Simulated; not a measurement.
# How the field shapes the ²⁵Mg line of MgF₂

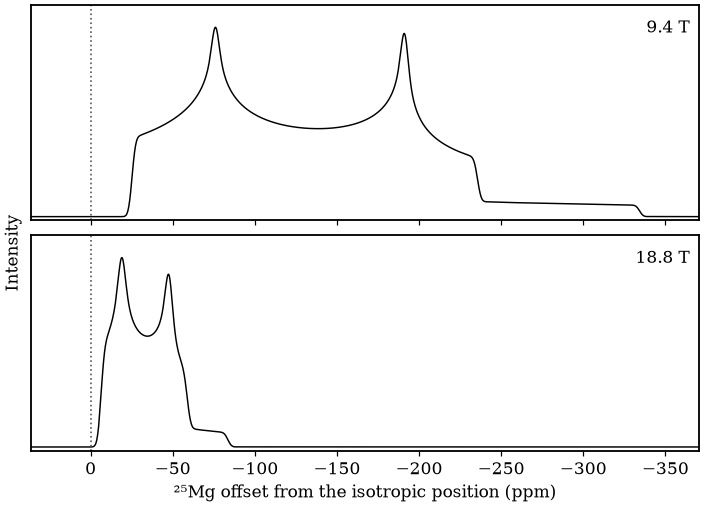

Sellaite (MgF₂), space group P4₂/mnm, No. 136. The field gradients at the nuclei come from a PBE calculation by the program. ²⁵Mg has spin 5/2. Drawn is its central transition under fast spinning, to second order in the quadrupolar coupling, with 4.1 ppm of broadening; dotted lines mark the isotropic shift.

| site | neighbours | atoms in the computed cell | C_Q (MHz) | η |
| --- | --- | --- | --- | --- |
| Mg | six F at 1.98 to 2.00 Å | 2 | 3.64 | 0.27 |

The steps and horns of the line aren't separate sites; they belong to crystallites turned differently against the field. The second-order effect pulls the line to the right of its isotropic position, the centre of gravity of Mg by 135.3 ppm at 9.4 T and by 33.8 ppm at 18.8 T. In ppm it falls with the square of the field, so the width shrinks by the same factor, 4.0. Measured: C_Q = 3.51 MHz, against 3.64 MHz here, in “NMR parameters in alkali, alkaline earth and rare earth fluorides from first principle calculations” (2011, arXiv:1105.1645).

The run (SCF and fields at the nuclei, PBE, MgF2, 6 atoms, k-mesh 4×4×6, cutoff 420 eV) took 0.64 s on 4 threads of Arm Neoverse V2, shared host.
